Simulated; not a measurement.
# H_i in BaH₂ by PBEsol and r²SCAN

An H interstitial, placed in a void with 4 neighbours (H_i) in BaH₂ (Pnma), in a supercell of 96 atoms, run with PBEsol and with r²SCAN, both on PBEsol geometries, the first with 2 × 2 × 2 k-points, the second with 1 × 1 × 1 k-points. Chemical potentials are those of the pure elements in each functional. For H this is the H-rich limit, where the defect costs the least; other conditions shift all charge states alike. Each panel has its own valence edge at zero. The table lists the levels that lie inside the gap in both.

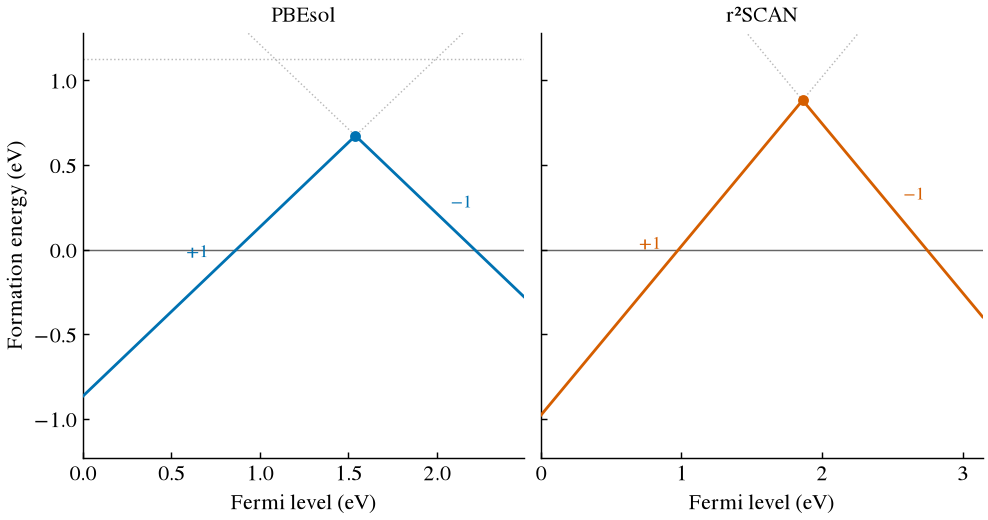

| level above the valence edge (eV) | PBEsol | r²SCAN |
| --- | --- | --- |
| ε(+1/−1) | 1.54 | 1.86 |
| gap | 2.49 | 3.14 |

The gap opens from 2.49 eV in PBEsol to 3.14 eV in r²SCAN. Through the gap the lowest state goes +1 → −1 in both. ε(+1/−1) moves up by 0.32 eV, counted from each one's valence edge. The k-points differ too, so differences of a tenth of an eV needn't come from the functional. Charge states from +1 to −1 were run. Only this site was run; in some charge states another one may be lower. Where a line runs below zero the crystal would take up the defect until the Fermi level has moved. Dotted lines continue the other charge states.

Values given without a source come from calculations.

Wall times in the study that this comes from, which may hold more runs than are used here, all on 4 threads of Intel Xeon 6975P-C (Granite Rapids), shared host:

| run | level | formula | atoms | charge | k-mesh | cutoff | runs | wall time |
| --- | --- | --- | --- | --- | --- | --- | --- | --- |
| SCF | PBEsol | BaH2 | 12 to 96 | 0 | 1×1×1 to 4×7×4 | 420 eV | 3 | 1.7 to 6.1 s each |
| relaxation of atoms | PBEsol | BaH2; Ba32H65 | 24 to 97 | -1 to +1 | 1×1×1 to 2×1×2 | 420 eV | 5 | 3.9 s to 3.5 min each |
| relaxation of atoms | PBEsol, spin-polarised | Ba32H65 | 97 | 0 | 1×1×1 | 420 eV | 1 | 2.7 min |
| SCF and bands | PBEsol | BaH2 | 12 | 0 | 4×7×4 | 420 eV | 2 | 21 to 22 s each |
| SCF, from a saved state | PBEsol | Ba32H65 | 97 | -1 to +1 | 2×2×2 | 420 eV | 2 | 59 to 61 s each |
| SCF, from a saved state | PBEsol, spin-polarised | Ba32H65 | 97 | 0 | 2×2×2 | 420 eV | 2 | 2.8 to 2.9 min each |
| SCF and fields at the nuclei, from a saved state | PBEsol, spin-polarised | Ba32H65 | 97 | 0 | 2×2×2 | 420 eV | 1 | 2.8 min |
| place-levels (post-processing) | PBEsol | Ba32H65 | 97 | 0 | – | – | 1 | 0.28 s |
| SCF | r2SCAN | Ba32H65; BaH2 | 24 to 97 | -1 to +1 | 1×1×1 to 2×1×2 | 500 eV | 3 | 3.9 to 32 s each |
| SCF and fields at the nuclei | r2SCAN, spin-polarised | Ba32H65 | 97 | 0 | 1×1×1 | 500 eV | 1 | 81 s |
| SCF and bands | r2SCAN | BaH2 | 12 | 0 | 4×7×4 | 500 eV | 1 | 42 s |
| place-levels (post-processing) | r2SCAN | Ba32H65 | 97 | 0 | – | – | 1 | 0.24 s |

Each time is that of one step. Some steps read the files of earlier runs, which need not all be listed here.
